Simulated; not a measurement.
# Bands of CuI along high-symmetry lines

Marshite (CuI) (space group F4̄3m, No. 216); a = 6.063 Å. The bands below were computed with LDA (a plane-wave cutoff of 1252 eV and 8 × 8 × 8 k-points). Dots are the computed points. Zero is the top of the valence band.

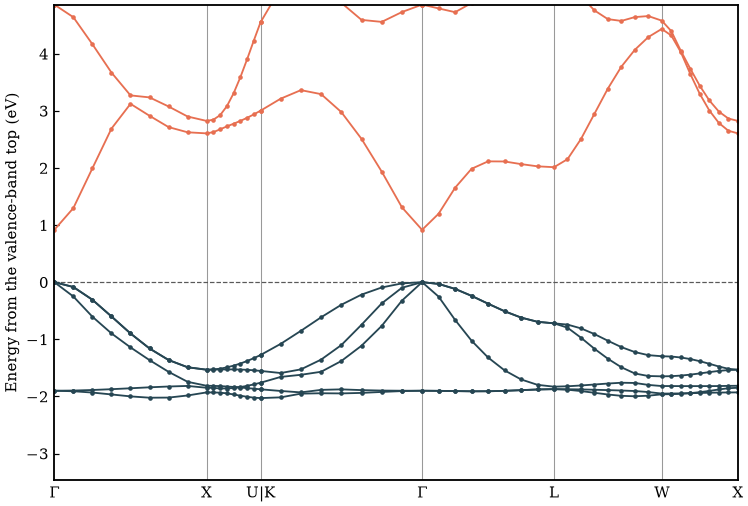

Both band edges lie at Γ on this path. The smallest gap on the path, 0.92 eV, is a vertical one to within 0.01 eV. The top valence bands (5 of them) reach down to −2.0 eV. LDA as a rule gives too small a gap, so the measured one is probably larger. The run leaves out spin–orbit coupling, which for I splits and shifts bands noticeably.

| point | highest filled (eV) | lowest empty (eV) | difference (eV) |
| --- | --- | --- | --- |
| Γ | 0.00 | 0.92 | 0.92 |
| X | −1.53 | 2.60 | 4.14 |
| U | −1.28 | 3.00 | 4.28 |
| K | −1.28 | 3.00 | 4.28 |
| L | −0.72 | 2.01 | 2.73 |
| W | −1.30 | 4.43 | 5.73 |

What the underlying runs cost (LDA, CuI, 2 atoms, k-mesh 8×8×8, cutoff 1251.7 eV), all on 4 threads of Arm Neoverse V2, shared host:

| run | dense mesh | wall time |
| --- | --- | --- |
| SCF | – | 3.7 s |
| SCF, dense-mesh levels and bands, from a saved state | 16×16×16 | 19 s |
